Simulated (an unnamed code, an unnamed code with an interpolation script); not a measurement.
# Settings in Wannier-interpolated G0W0: CaTiO3 (I4/mcm)

How do the Wannier model and the GW settings move the interpolated bands of CaTiO3 (I4/mcm)?

Main program and level: unnamed code; maximally localised Wannier functions, LDA, plane waves, PAW; PAW set soft_1.

### Step 1. The starting structure

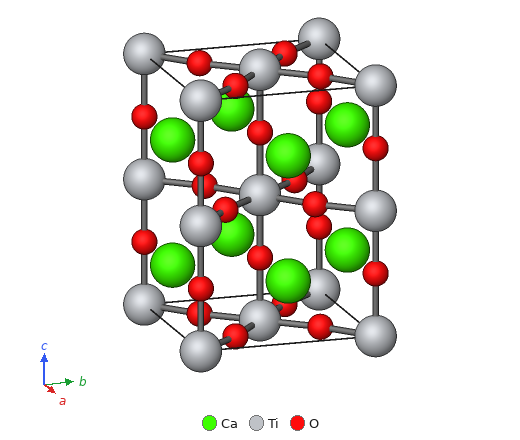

The starting structure, seen slightly off an axis (calcium green, titanium light grey, oxygen red). This picture shows the conventional cell, with its axes. Some periodic images of atoms are drawn too.

The cell and positions come from the Crystallography Open Database and are kept as given unless a step says otherwise.

### Step 2. Wannier model on 8×8×8

File input.yaml:

```yaml
crystal:
  lattice:
    - [-2.7492, 2.7492, 3.8914]
    - [2.7492, -2.7492, 3.8914]
    - [2.7492, 2.7492, -3.8914]
  atoms:
    - { symbol: Ca, position: [0.75, 0.25, 0.5] }
    - { symbol: Ca, position: [0.25, 0.75, 0.5] }
    - { symbol: Ti, position: [0.0, 0.0, 0.0] }
    - { symbol: Ti, position: [0.5, 0.5, 0.0] }
    - { symbol: O, position: [0.25, 0.25, 0.0] }
    - { symbol: O, position: [0.75, 0.75, 0.0] }
    - { symbol: O, position: [0.7284, 0.2284, 0.9568] }
    - { symbol: O, position: [0.2284, 0.2716, 0.5] }
    - { symbol: O, position: [0.2716, 0.7716, 0.0432] }
    - { symbol: O, position: [0.7716, 0.7284, 0.5] }
kpoints:
  mp_grid: { grid: [4, 4, 4] }
hamiltonian:
  xc: lda
  pseudopotentials: { kind: paw, paw: { folder: soft_1 }, xc_functional: pbe }
scf:
  occupations: { method: fixed }
  n_extra_bands: 62
output:
  wannier:
    kmesh: [8, 8, 8]
    projections: [{ species: O, l: p, shell: 2 }, { species: Ti, l: d, shell: 3 }]
    minimise: true
    write_hr: true
    seedname: w
    conv_tol: 1.0e-06
    max_iter: 20000
    stability_check: false
    disentanglement:
      window: [3.58, 16.31]
      frozen_window: [3.58, 13.31]
      conv_tol: 1.0e-08
```

On the command line:

```bash
$ dft run input.yaml --threads 3 --pin off --max-ram 92160MiB --backend cuda --events-out ev --progress --plain --runs-dir out --devices 1 --max-vram 13GiB
```

Numbers of over 12 decimals in the logs are rounded to 6 here.

The program printed:

```text
scf.n_extra_bands = 62 over 40 filled bands (N_el = 80.0): the run solves 102 bands
GPUs: using 1 of 1 available (devices: 1).
Engine: dft, x86_64-unknown-linux-gnu
Pseudopotentials: kind: paw
Pseudopotential: Ca, paw, valence charge 10, recommended cutoff 420 eV (normal), soft_1/Ca.paw
Pseudopotential: Ti, paw, valence charge 12, recommended cutoff 420 eV (normal), soft_1/Ti.paw
Pseudopotential: O, paw, valence charge 6, recommended cutoff 420 eV (normal), soft_1/O.paw
Functional definition: SPW92
  exchange = slater_x
  correlation = pw_c
device memory: the entry about to start is reckoned to put 4.3 GiB on a device that reports 27.3 GiB free (of which the cap on the GPU budget leaves the run 13.0 GiB)
GPU FFT provider: cuFFT
GPU libraries: cuBLAS 13.8.2, cuFFT 12.4.0, cuSOLVER 12.3.4
Crystal: 10 atoms, lattice volume = 117.646 Å³
Basis set: ecut = 420 eV, 2277 PW (Γ)
Bands: 102, of which v1, the nominal top of the filled ones, is band 40 counted from 1 (39 counted from 0)
Symmetry: 16 space group operations
Space group: I4/mcm (ITA 140), of the structure as read, at distance tolerance 4.9e-5 Å
k-points: 13 of 64
Non-local potential: Ca, projectors of the file, l = 0: 3, l = 1: 2, l = 2: 2
Non-local potential: Ti, projectors of the file, l = 0: 3, l = 1: 2, l = 2: 3, l = 3: 1
Non-local potential: O, projectors of the file, l = 0: 2, l = 1: 2, l = 2: 1
PAW form: soft (Blöchl's): semilocal exchange-correlation on the pseudo side does not see the compensation charge
PAW frozen core: Ca, regenerated for the run's functional, and the local potential with it (the file was generated under x = pbe(κ = 0.804, μ = 0.219515), c = pbe(β = 0.066725))
PAW frozen core: Ti, regenerated for the run's functional, and the local potential with it (the file was generated under x = pbe(κ = 0.804, μ = 0.219515), c = pbe(β = 0.066725))
PAW frozen core: O, regenerated for the run's functional, and the local potential with it (the file was generated under x = pbe(κ = 0.804, μ = 0.219515), c = pbe(β = 0.066725))
PAW one-centre angular grid: Ca, 110 points (default); XC on 64 Gauss nodes
PAW one-centre angular grid: Ti, 590 points (default); XC on 64 Gauss nodes
PAW one-centre angular grid: O, 110 points (default); XC on 64 Gauss nodes
Initial density: superposition of atomic densities (chi_scale 0.1, normalization cell, long waves kept (reshape's long-wave potential 0.00 eV rms))
Initial wavefunctions: pseudopotential atomic-orbital guess
GPU buffer pool allocated for 64000 grid points (all kernels)
GPU transforms: local potential and band sums: pruned to the plane-wave sphere, on 40×40×40
Functional: x = slater, c = lda
[...]
SCF iter   4: F=—  HF=-11794.459439 eV  |F-HF|=—  |Δ(HF+E_count)|=   4.21e-2  Δρ=7.77e-3  dr2=6.88e-2  ethr=3.99e-4  ⟨swp⟩=2.6  Hψ=970  notcnv=0  defer=763
SCF iter   5: F=—  HF=-11794.451750 eV  |F-HF|=—  |Δ(HF+E_count)|=   7.69e-3  Δρ=2.21e-3  dr2=4.80e-3  ethr=8.60e-5  ⟨swp⟩=2.2  Hψ=1305  notcnv=0  defer=768
SCF iter   6: F=—  HF=-11794.451820 eV  |F-HF|=—  |Δ(HF+E_count)|=   6.97e-5  Δρ=3.82e-4  dr2=1.33e-4  ethr=6.00e-6  ⟨swp⟩=2.0  Hψ=852  notcnv=0  defer=778
SCF iter   7: F=—  HF=-11794.451560 eV  |F-HF|=—  |Δ(HF+E_count)|=   2.60e-4  Δρ=3.17e-4  dr2=1.02e-4  ethr=1.67e-7  ⟨swp⟩=2.0  Hψ=912  notcnv=0  defer=728
SCF iter   8: F=—  HF=-11794.451616 eV  |F-HF|=—  |Δ(HF+E_count)|=   5.51e-5  Δρ=3.70e-5  dr2=9.65e-7  ethr=1.27e-7  ⟨swp⟩=1.9  Hψ=933  notcnv=0  defer=726
SCF iter   9: F=—  HF=-11794.451691 eV  |F-HF|=—  |Δ(HF+E_count)|=   7.58e-5  Δρ=5.49e-6  dr2=2.25e-8  ethr=1.25e-10  ⟨swp⟩=11.5  Hψ=10240  notcnv=0
SCF iter  10: F=-11794.451691 eV  HF=-11794.451691 eV  |F-HF|=1.02e-9  |Δ(HF+E_count)|=   9.43e-9  Δρ=1.05e-6  dr2=1.38e-9  ethr=2.82e-11  ⟨swp⟩=1.0  Hψ=2214  notcnv=0
SCF 1 converged in 10 iterations: F = -11794.451691 eV  dr2 = 1.38e-9
[...]
device memory: the entry about to start is reckoned to put 5.4 GiB (of the 5.4 GiB reckoned in all, the device holds 0.1 GiB already) on a device that reports 26.4 GiB free (of which the cap on the GPU budget leaves the run 12.9 GiB)
NSCF: frozen V_eff on 13 k-points
[...]
device memory: the entry about to start is reckoned to put 4.1 GiB on a device that reports 26.1 GiB free (of which the cap on the GPU budget leaves the run 13.0 GiB)
NSCF: frozen V_eff on 63 k-points
the Wannier pass solved 63 of the 512 points of its mesh, and has the states at the others by symmetry: states obtained by the crystal's operations at points that were solved too leave a residual of 3.30e-13 eV (read by the count's bands and the next), within 6.67e-6 eV
SCF converged after 10 iterations
Free energy (F): -11794.451691 eV
Harris-Foulkes:  -11794.451691 eV  (|F-HF|=1.02e-9)
Internal energy: -11794.451691 eV  (E = F + TS)
E sigma→0 (E₀):  -11794.451691 eV
Fermi energy:    8.540803 eV
--- Per-component energies (eV) ---
  E_band       = -604.747373
  E_kinetic    = 2065.541376
  E_local      = -5075.955253  (includes V_loc(G=0)·N_el)
  E_nonlocal   = 633.335444
  E_hartree    = 1838.809583
  E_xc         = -907.897571
  E_vxc        = -1152.739354  (∫ρ·V_xc dr)
  E_paw        = -4537.160843  (= ΣΔE_a)
  E_vpaw       = -752.554646  (= ΣTr[D̂ρ^β])
  E_aug_tail   = 0.004602  (compensation charges beyond the density's cutoff)
  E_ewald      = -5812.928791
  E_core_change = 1.799762  (= ΣΔE_core)
  E_smearing   = -0.000000  (= −TS)
  E_closure    = 0.000000  (closes the sum)
  Σ components = -11794.451691   (vs F -11794.451691, Δ=0.00e0)
--- Band table (eV; the first three rows and the last of 13) ---
  k-point 0: bands = [... 36 lower, 8.1421, 8.4159, 8.5408, 8.5408, 10.4056, 10.4056, 10.4117, 12.6604, ... 58 higher]
  k-point 1: bands = [... 36 lower, 7.8732, 7.9309, 7.9367, 8.5255, 10.4744, 11.4458, 11.4697, 12.5030, ... 58 higher]
  k-point 2: bands = [... 36 lower, 6.8566, 7.8421, 7.8563, 8.4874, 10.5557, 12.2754, 12.2883, 12.2928, ... 58 higher]
  k-point 12: bands = [... 36 lower, 6.8432, 7.8869, 7.8869, 8.4261, 10.5847, 12.2446, 12.2446, 12.4367, ... 58 higher]
```

Run time: 27 s. Hardware: 1 × NVIDIA H100 80GB HBM3 (shared by 6 runs) with 3 threads of AMD EPYC 7R13 (Zen 3), shared host; peak memory 2.1 GiB.

The run ended with an error after its SCF cycle had converged; no result of it is taken.

### Step 3. Wannier model on 8×8×8

Localised functions give a small Hamiltonian that interpolates between mesh points at no cost.

Edit input.yaml of step 2 so:

```diff
@@ -35,3 +35,3 @@
     disentanglement:
-      window: [3.58, 16.31]
+      window: [3.58, 17.45]
       frozen_window: [3.58, 13.31]
```

The program printed:

```text
[...]
GPUs: using 1 of 1 available (devices: 1).
[...]
GPU FFT provider: cuFFT
GPU libraries: cuBLAS 13.8.2, cuFFT 12.4.0, cuSOLVER 12.3.4
Crystal: 10 atoms, lattice volume = 117.646 Å³
Basis set: ecut = 420 eV, 2277 PW (Γ)
Bands: 102, of which v1, the nominal top of the filled ones, is band 40 counted from 1 (39 counted from 0)
Symmetry: 16 space group operations
[...]
k-points: 13 of 64
[...]
GPU buffer pool allocated for 64000 grid points (all kernels)
[...]
SCF iter   1: F=—  HF=-11795.365257 eV  |F-HF|=—  |Δ(HF+E_count)|=         —  Δρ=5.80e-2  dr2=3.35e0  ethr=3.10e-3  ⟨swp⟩=4.0  Hψ=5003  notcnv=0  defer=730
[...]
SCF iter  10: F=-11794.451691 eV  HF=-11794.451691 eV  |F-HF|=1.02e-9  |Δ(HF+E_count)|=   9.43e-9  Δρ=1.05e-6  dr2=1.38e-9  ethr=2.82e-11  ⟨swp⟩=1.0  Hψ=2214  notcnv=0
SCF 1 converged in 10 iterations: F = -11794.451691 eV  dr2 = 1.38e-9
[...]
NSCF: frozen V_eff on 13 k-points
[...]
SCF converged after 10 iterations
Free energy (F): -11794.451691 eV
[...]
Internal energy: -11794.451691 eV  (E = F + TS)
E sigma→0 (E₀):  -11794.451691 eV
Fermi energy:    8.540803 eV
[...]
--- Band table (eV; the first three rows and the last of 13) ---
  k-point 0: bands = [... 36 lower, 8.1421, 8.4159, 8.5408, 8.5408, 10.4056, 10.4056, 10.4117, 12.6604, ... 58 higher]
  k-point 1: bands = [... 36 lower, 7.8732, 7.9309, 7.9367, 8.5255, 10.4744, 11.4458, 11.4697, 12.5030, ... 58 higher]
  k-point 2: bands = [... 36 lower, 6.8566, 7.8421, 7.8563, 8.4874, 10.5557, 12.2754, 12.2883, 12.2928, ... 58 higher]
  k-point 12: bands = [... 36 lower, 6.8432, 7.8869, 7.8869, 8.4261, 10.5847, 12.2446, 12.2446, 12.4367, ... 58 higher]
Wannier search: line search 1 of at most 20000: gauge-dependent spread (as the search counts it) 0.8857842 Å², largest recent change 7.1e-2 Å² against conv_tol 1.0e-6 Å², 0 stops escaped
```

Wall time 38 s (1 × NVIDIA H100 80GB HBM3 (shared by 6 runs) with 3 threads); peak memory 2.1 GiB.

This step gave:

```yaml
gauge_invariant_spread: 25.55 Å²
diagonal_spread: 1.07e-4 Å²
off_diagonal_spread: 0.5418 Å²
total_spread: 26.09 Å²
least_projectability: 0.2126
localisation_steps: 57
disentanglement_steps: 135
r_m_s_interpolation_error: 2.27e-4 eV
r_m_s_error_near_the_gap: 2.96e-4 eV
```

Near the gap the model misses directly solved bands by 0.3 meV r.m.s. and by 5 meV at most in the window tested. This tests the starting bands, not the corrections carried with them.

Frozen up to 4.76 eV; above it the model need not follow the bands. Electronic bands along the path, in eV, zero at the valence-band top:

| point | band 37 | band 38 | band 39 | band 40 | band 41 | band 42 | band 43 | band 44 |
| --- | --- | --- | --- | --- | --- | --- | --- | --- |
| Γ | -0.40 | -0.13 | 0.00 | 0.00 | 1.86 | 1.86 | 1.87 | 4.12 |
| X | -1.69 | -0.70 | -0.69 | -0.06 | 2.01 | 3.73 | 3.74 | 3.75 |
| P | -1.29 | -1.29 | -0.64 | -0.64 | 2.99 | 2.99 | 3.75 | 3.75 |
| N | -0.85 | -0.85 | -0.58 | -0.58 | 3.30 | 3.30 | 3.36 | 3.36 |
| Γ | -0.40 | -0.13 | 0.00 | 0.00 | 1.86 | 1.86 | 1.87 | 4.12 |
| M | -1.70 | -0.66 | -0.66 | -0.12 | 2.04 | 3.70 | 3.70 | 3.89 |
| S | -1.43 | -1.20 | -0.92 | -0.31 | 2.58 | 3.49 | 3.55 | 3.84 |
| jump to S0 | -1.43 | -1.20 | -0.92 | -0.31 | 2.58 | 3.49 | 3.55 | 3.84 |
| Γ | -0.40 | -0.13 | 0.00 | 0.00 | 1.86 | 1.86 | 1.87 | 4.12 |
| jump to X | -1.69 | -0.70 | -0.69 | -0.06 | 2.01 | 3.73 | 3.74 | 3.75 |
| R | -1.30 | -1.27 | -0.64 | -0.63 | 2.96 | 3.00 | 3.71 | 3.82 |
| jump to G | -1.30 | -1.27 | -0.64 | -0.63 | 2.96 | 3.00 | 3.71 | 3.82 |
| M | -1.70 | -0.66 | -0.66 | -0.12 | 2.04 | 3.70 | 3.70 | 3.89 |

The same for Kohn-Sham, solved directly:

| point | band 37 | band 38 | band 39 | band 40 | band 41 | band 42 | band 43 | band 44 |
| --- | --- | --- | --- | --- | --- | --- | --- | --- |
| Γ | -0.40 | -0.13 | 0.00 | 0.00 | 1.86 | 1.86 | 1.87 | 4.12 |
| X | -1.69 | -0.70 | -0.69 | -0.06 | 2.01 | 3.73 | 3.74 | 3.75 |
| P | -1.29 | -1.29 | -0.64 | -0.64 | 2.99 | 2.99 | 3.75 | 3.75 |
| N | -0.85 | -0.85 | -0.58 | -0.58 | 3.30 | 3.30 | 3.36 | 3.36 |
| Γ | -0.40 | -0.13 | 0.00 | 0.00 | 1.86 | 1.86 | 1.87 | 4.12 |
| M | -1.70 | -0.66 | -0.66 | -0.12 | 2.04 | 3.70 | 3.70 | 3.89 |
| S | -1.43 | -1.20 | -0.92 | -0.31 | 2.58 | 3.49 | 3.55 | 3.84 |
| S0 | -1.43 | -1.20 | -0.92 | -0.31 | 2.58 | 3.49 | 3.55 | 3.84 |
| Γ | -0.40 | -0.13 | 0.00 | 0.00 | 1.86 | 1.86 | 1.87 | 4.12 |
| X | -1.69 | -0.70 | -0.69 | -0.06 | 2.01 | 3.73 | 3.74 | 3.75 |
| R | -1.30 | -1.27 | -0.64 | -0.63 | 2.96 | 3.00 | 3.71 | 3.82 |
| G | -1.30 | -1.27 | -0.64 | -0.63 | 2.96 | 3.00 | 3.71 | 3.82 |
| M | -1.70 | -0.66 | -0.66 | -0.12 | 2.04 | 3.70 | 3.70 | 3.89 |

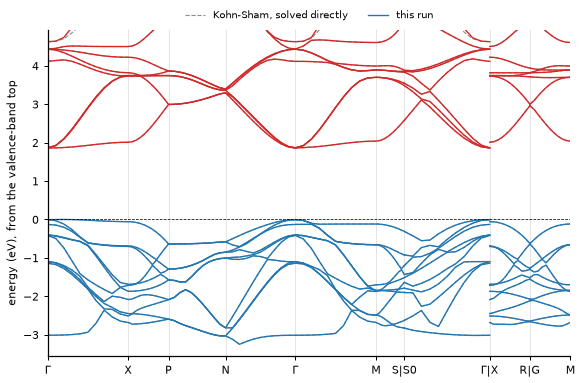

Electronic bands along the path; lines of filled and empty bands in two colours; dashed: Kohn-Sham, solved directly.

### Step 4. Wannier model on 4×4×4

Edit input.yaml of step 3 so:

```diff
@@ -26,3 +26,3 @@
   wannier:
-    kmesh: [8, 8, 8]
+    kmesh: [4, 4, 4]
     projections: [{ species: O, l: p, shell: 2 }, { species: Ti, l: d, shell: 3 }]
```

The program printed:

```text
[...]
GPUs: using 1 of 1 available (devices: 1).
[...]
GPU FFT provider: cuFFT
GPU libraries: cuBLAS 13.8.2, cuFFT 12.4.0, cuSOLVER 12.3.4
Crystal: 10 atoms, lattice volume = 117.646 Å³
Basis set: ecut = 420 eV, 2277 PW (Γ)
Bands: 102, of which v1, the nominal top of the filled ones, is band 40 counted from 1 (39 counted from 0)
Symmetry: 16 space group operations
[...]
k-points: 13 of 64
[...]
GPU buffer pool allocated for 64000 grid points (all kernels)
[...]
SCF iter   1: F=—  HF=-11795.365257 eV  |F-HF|=—  |Δ(HF+E_count)|=         —  Δρ=5.80e-2  dr2=3.35e0  ethr=3.10e-3  ⟨swp⟩=4.0  Hψ=5003  notcnv=0  defer=730
[...]
SCF iter  10: F=-11794.451691 eV  HF=-11794.451691 eV  |F-HF|=1.02e-9  |Δ(HF+E_count)|=   9.43e-9  Δρ=1.05e-6  dr2=1.38e-9  ethr=2.82e-11  ⟨swp⟩=1.0  Hψ=2214  notcnv=0
SCF 1 converged in 10 iterations: F = -11794.451691 eV  dr2 = 1.38e-9
[...]
SCF converged after 10 iterations
Free energy (F): -11794.451691 eV
[...]
Internal energy: -11794.451691 eV  (E = F + TS)
E sigma→0 (E₀):  -11794.451691 eV
Fermi energy:    8.540803 eV
[...]
--- Band table (eV; the first three rows and the last of 13) ---
  k-point 0: bands = [... 36 lower, 8.1421, 8.4159, 8.5408, 8.5408, 10.4056, 10.4056, 10.4117, 12.6604, ... 58 higher]
  k-point 1: bands = [... 36 lower, 7.8732, 7.9309, 7.9367, 8.5255, 10.4744, 11.4458, 11.4697, 12.5030, ... 58 higher]
  k-point 2: bands = [... 36 lower, 6.8566, 7.8421, 7.8563, 8.4874, 10.5557, 12.2754, 12.2883, 12.2928, ... 58 higher]
  k-point 12: bands = [... 36 lower, 6.8432, 7.8869, 7.8869, 8.4261, 10.5847, 12.2446, 12.2446, 12.4367, ... 58 higher]
[...]
```

It took 21 s on 1 × NVIDIA H100 80GB HBM3 (shared by 6 runs) with 3 threads; peak memory 1.1 GiB; 27 s of CPU time.

Numbers from this step:

```yaml
gauge_invariant_spread: 24.39 Å²
diagonal_spread: 7.26e-5 Å²
off_diagonal_spread: 0.5914 Å²
total_spread: 24.98 Å²
least_projectability: 0.2126
localisation_steps: 867
disentanglement_steps: 46
r_m_s_interpolation_error: 7.74e-4 eV
r_m_s_error_near_the_gap: 9.45e-4 eV
```

Near the gap the model misses directly solved bands by 0.9 meV r.m.s. and by 10 meV at most in the window tested. This tests the starting bands, not the corrections carried with them.

Frozen up to 4.76 eV; above it the model need not follow the bands. The electronic bands at the labelled points (eV, zero at the valence-band top; v1 is the highest filled band, c1 the lowest empty one):

| point | v4 | v3 | v2 | v1 | c1 | c2 | c3 | c4 |
| --- | --- | --- | --- | --- | --- | --- | --- | --- |
| Γ | -0.40 | -0.13 | 0.00 | 0.00 | 1.86 | 1.86 | 1.87 | 4.12 |
| X | -1.69 | -0.70 | -0.69 | -0.06 | 2.01 | 3.73 | 3.74 | 3.75 |
| P | -1.29 | -1.29 | -0.64 | -0.64 | 2.99 | 2.99 | 3.75 | 3.75 |
| N | -0.85 | -0.85 | -0.58 | -0.58 | 3.30 | 3.30 | 3.36 | 3.36 |
| Γ | -0.40 | -0.13 | 0.00 | 0.00 | 1.86 | 1.86 | 1.87 | 4.12 |
| M | -1.70 | -0.66 | -0.66 | -0.12 | 2.04 | 3.70 | 3.70 | 3.89 |
| S | -1.44 | -1.20 | -0.92 | -0.31 | 2.58 | 3.49 | 3.55 | 3.84 |
| jump to S0 | -1.44 | -1.20 | -0.92 | -0.31 | 2.58 | 3.49 | 3.55 | 3.84 |
| Γ | -0.40 | -0.13 | 0.00 | 0.00 | 1.86 | 1.86 | 1.87 | 4.12 |
| jump to X | -1.69 | -0.70 | -0.69 | -0.06 | 2.01 | 3.73 | 3.74 | 3.75 |
| R | -1.30 | -1.27 | -0.64 | -0.63 | 2.96 | 3.00 | 3.71 | 3.82 |
| jump to G | -1.30 | -1.27 | -0.64 | -0.63 | 2.96 | 3.00 | 3.71 | 3.82 |
| M | -1.70 | -0.66 | -0.66 | -0.12 | 2.04 | 3.70 | 3.70 | 3.89 |

The same for Kohn-Sham, solved directly:

| point | v4 | v3 | v2 | v1 | c1 | c2 | c3 | c4 |
| --- | --- | --- | --- | --- | --- | --- | --- | --- |
| Γ | -0.40 | -0.13 | 0.00 | 0.00 | 1.86 | 1.86 | 1.87 | 4.12 |
| X | -1.69 | -0.70 | -0.69 | -0.06 | 2.01 | 3.73 | 3.74 | 3.75 |
| P | -1.29 | -1.29 | -0.64 | -0.64 | 2.99 | 2.99 | 3.75 | 3.75 |
| N | -0.85 | -0.85 | -0.58 | -0.58 | 3.30 | 3.30 | 3.36 | 3.36 |
| Γ | -0.40 | -0.13 | 0.00 | 0.00 | 1.86 | 1.86 | 1.87 | 4.12 |
| M | -1.70 | -0.66 | -0.66 | -0.12 | 2.04 | 3.70 | 3.70 | 3.89 |
| S | -1.43 | -1.20 | -0.92 | -0.31 | 2.58 | 3.49 | 3.55 | 3.84 |
| S0 | -1.43 | -1.20 | -0.92 | -0.31 | 2.58 | 3.49 | 3.55 | 3.84 |
| Γ | -0.40 | -0.13 | 0.00 | 0.00 | 1.86 | 1.86 | 1.87 | 4.12 |
| X | -1.69 | -0.70 | -0.69 | -0.06 | 2.01 | 3.73 | 3.74 | 3.75 |
| R | -1.30 | -1.27 | -0.64 | -0.63 | 2.96 | 3.00 | 3.71 | 3.82 |
| G | -1.30 | -1.27 | -0.64 | -0.63 | 2.96 | 3.00 | 3.71 | 3.82 |
| M | -1.70 | -0.66 | -0.66 | -0.12 | 2.04 | 3.70 | 3.70 | 3.89 |

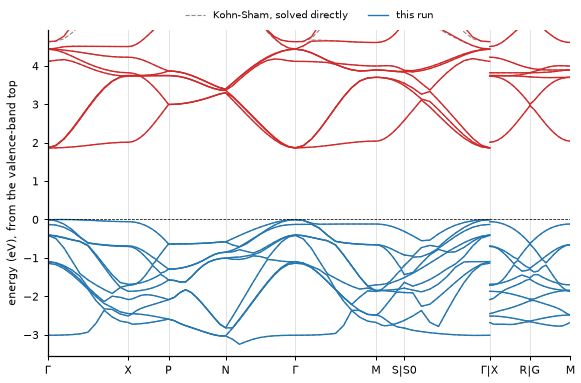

Electronic bands along the path; lines of filled and empty bands in two colours; dashed: Kohn-Sham, solved directly.

[end of part 1 of 2]

[Paths, hosts, dates, memory and timing lines, banners, echoed tables and standing remarks are left out of the program output.]

[Logs are printed without paths, hosts, clocks, repeated set-up lines and the standing remarks that a program may print on its own settings, such as how far it seeks lower states.]

[Runs of the session that timed out or met a known fault of the program may be left out.]

[Hosts, paths, dates, database ids (printed as entryN), source tags and the programs' standing remarks are cut or masked in the printed files.]
